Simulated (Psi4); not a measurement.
# HNO (nitroxyl) at HF/def2-TZVPPD

Aim: the vertical electron affinity of HNO (nitroxyl) at HF/def2-TZVPPD, from 2 runs. 

The results are computed with Psi4 1.11.

1 further run of the same task is left out (set aside as unsound or not needed).

**Experimental background.**

From NIST CCCBDB, for the gas: dipole moment 1.67 D.

The results are compared with them further down.

## 1. Starting point

HNO: 3 atoms, total charge 0, spin state singlet. SMILES: `N=O`. The coordinates come from a PBE0-D4/def2-TZVP relaxation.

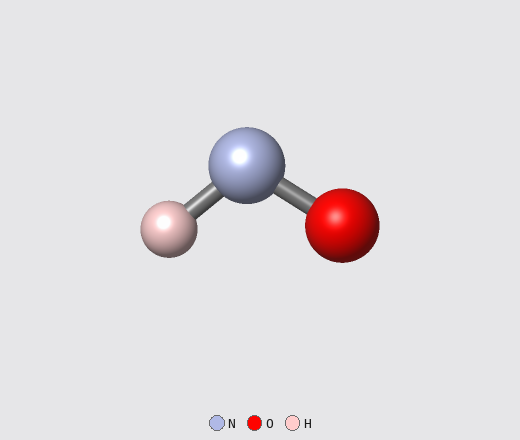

The structure, seen from a chosen angle (nitrogen light blue, oxygen red, hydrogen pink).

## 2. The energy at HF/def2-TZVPPD

input.inp reads:

```
memory 2200 MB

molecule geom {
  N     -0.283700     0.312790    -0.117160
  O      0.755300     0.397200     0.456500
  H     -0.471600    -0.709980    -0.339350
  symmetry c1
  no_reorient
  no_com
}

set globals {
  basis         def2-TZVPPD
  puream        true
  e_convergence 1e-09
  d_convergence 1e-08
  scf_type      pk
}

E = energy('hf')
```

The run is started by

```bash
$ psi4 -n 1 input.inp input.out
```

input.out:

```text
[...]
  Running in c1 symmetry.
[...]
  Nuclear repulsion =   30.697191710216305
[...]
  Multiplicity = 1
[...]
  Nalpha       = 8
  Nbeta        = 8
[...]
    Number of basis functions: 94
[...]
   @RHF iter   1:  -129.81248233333051   -6.35231e-01   2.88279e-03 ADIIS/DIIS
[...]
   @RHF iter  11:  -129.84559640307060   -1.76499e-11   6.21919e-09 DIIS
[...]
    Orbital Energies [Eh]
    ---------------------
    Doubly Occupied:
       1A    -20.652764     2A    -15.711355     3A     -1.544408
       4A     -0.987495     5A     -0.751452     6A     -0.671337
       7A     -0.605049     8A     -0.423456
[...]
  @RHF Final Energy:  -129.84559640307060
   => Energetics <=
    Nuclear Repulsion Energy =             30.6971917102163054
    One-Electron Energy =                -238.3909475396689004
    Two-Electron Energy =                  77.8481594263819829
    Total Energy =                       -129.8455964030706014
[...]
 Multipole Moments:
 ------------------------------------------------------------------------------------
     Multipole            Electronic (a.u.)      Nuclear  (a.u.)        Total (a.u.)
 ------------------------------------------------------------------------------------
 L = 1.  Multiply by 2.5417464519 to convert [e a0] to [Debye]
 Dipole X            :         -7.1036990            6.7744792           -0.3292198
 Dipole Y            :         -9.4309407            8.8007380           -0.6302026
 Dipole Z            :         -4.9629144            4.7101991           -0.2527153
 Magnitude           :                                                    0.7545900
[...]
```

It took 5.7 s on 1 thread of Intel Xeon at 2.50GHz (Skylake/Cascade Lake), shared host; peak memory 0.34 GiB.

## 3. The doublet anion at the same level

calc.inp reads:

```
memory 2.2 GB

molecule {
  -1 2
  N     -0.283700     0.312790    -0.117160
  O      0.755300     0.397200     0.456500
  H     -0.471600    -0.709980    -0.339350
  units angstrom
  symmetry c1
}

set globals {
  reference     uhf
  puream        true
  e_convergence 1e-09
  d_convergence 1e-08
  scf_type      pk
  maxiter       100
}

e, wfn = energy("hf/def2-TZVPPD", return_wfn=True)
oeprop(wfn, "MULLIKEN_CHARGES", "LOWDIN_CHARGES", "QUADRUPOLE")
```

The run is started by

```bash
$ psi4 -n 1 calc.inp calc.out
```

calc.out:

```text
[...]
  Running in c1 symmetry.
[...]
  Nuclear repulsion =   30.697191710216298
[...]
  Multiplicity = 2
[...]
  Nalpha       = 9
  Nbeta        = 8
[...]
    Number of basis functions: 94
[...]
   @UHF iter   1:  -129.71653190471301   -5.39281e-01   4.85573e-03 ADIIS/DIIS
[...]
   @UHF iter  18:  -129.82438049256771   -2.18847e-12   6.27467e-09 DIIS
[...]
   @S^2 Observed:                7.755801723E-01
[...]
    Orbital Energies [Eh]
    ---------------------
    Alpha Occupied:
       1A    -20.264575     2A    -15.318810     3A     -1.201624
       4A     -0.676101     5A     -0.401654     6A     -0.386804
       7A     -0.321901     8A     -0.075948     9A     -0.055650
    Alpha Virtual:
      10A      0.259943    11A      0.273715    12A      0.301590
      13A      0.318875    14A      0.387904    15A      0.417901
      16A      0.438959    17A      0.493067    18A      0.550740
      19A      0.629160    20A      0.632494    21A      0.668549
      22A      0.735853    23A      0.738293    24A      0.755998
      25A      0.797216    26A      0.802074    27A      0.814857
[...]
  @UHF Final Energy:  -129.82438049256771
   => Energetics <=
    Nuclear Repulsion Energy =             30.6971917102162983
    One-Electron Energy =                -244.1598403173707368
    Two-Electron Energy =                  83.6382681145867366
    Total Energy =                       -129.8243804925677125
  UHF NO Occupations:
  HONO-2 :    7  A 1.9980439
  HONO-1 :    8  A 1.9916339
[...]
 Multipole Moments:
 ------------------------------------------------------------------------------------
     Multipole            Electronic (a.u.)      Nuclear  (a.u.)        Total (a.u.)
 ------------------------------------------------------------------------------------
 L = 1.  Multiply by 2.5417464519 to convert [e a0] to [Debye]
 Dipole X            :          0.8828935           -0.8153048            0.0675887
 Dipole Y            :          0.6127548           -0.9732402           -0.3604854
 Dipole Z            :         -0.0000000           -0.0000000           -0.0000000
 Magnitude           :                                                    0.3667669
 L = 2.  Multiply by 1.3450342976 to convert [e a0^2] to [Debye ang]
 Quadrupole XX       :        -35.2246725           21.5565033          -13.6681692
 Quadrupole XY       :         -4.1944022            4.6414474            0.4470452
[...]
  Mulliken Charges: (a.u.)
   Center  Symbol    Alpha    Beta     Spin     Total
       1     N     4.00679  3.31401  0.69278 -0.32080
       2     O     4.48932  4.12270  0.36662 -0.61202
       3     H     0.50389  0.56329 -0.05940 -0.06718
   Total alpha =  9.00000, Total beta =  8.00000, Total charge = -1.00000
  Lowdin Charges: (a.u.)
   Center  Symbol    Alpha    Beta     Spin     Total
       1     N     3.91849  3.36790  0.55059 -0.28639
       2     O     4.44924  4.01756  0.43169 -0.46680
       3     H     0.63227  0.61454  0.01773 -0.24681
[...]
```

Run time: 7.2 s. Hardware: 1 thread of Intel Xeon at 2.50GHz (Skylake/Cascade Lake), shared host; peak memory 0.34 GiB.

## 4. Results

Level: HF/def2-TZVPPD.

| quantity | value |
| --- | --- |
| singlet HNO: total energy | -129.84560 Eh |
| singlet HNO: dipole moment | 1.92 D |
| singlet HNO: HOMO energy | -11.52 eV |
| singlet HNO: LUMO energy | 2.16 eV |
| singlet HNO: HOMO–LUMO gap | 13.69 eV |
| doublet anion: total energy | -129.82438 Eh |
| doublet anion: HOMO energy (highest over α and β) | -1.22 eV |
| doublet anion: LUMO energy (lowest over α and β) | 7.07 eV |
| doublet anion: ⟨S²⟩ | 0.776 |
| vertical electron affinity (to the doublet anion) | -0.577 eV |

**Reading.** The anion lies 0.58 eV (13.3 kcal/mol) above the neutral: the electron isn't bound at this level, and such a value depends on the basis. Hartree–Fock misses the correlation that binds many anions. At HF/def2-TZVPPD: The measured dipole moment is 1.67 D (NIST CCCBDB); the computed value is 0.25 D (15 %) too high.
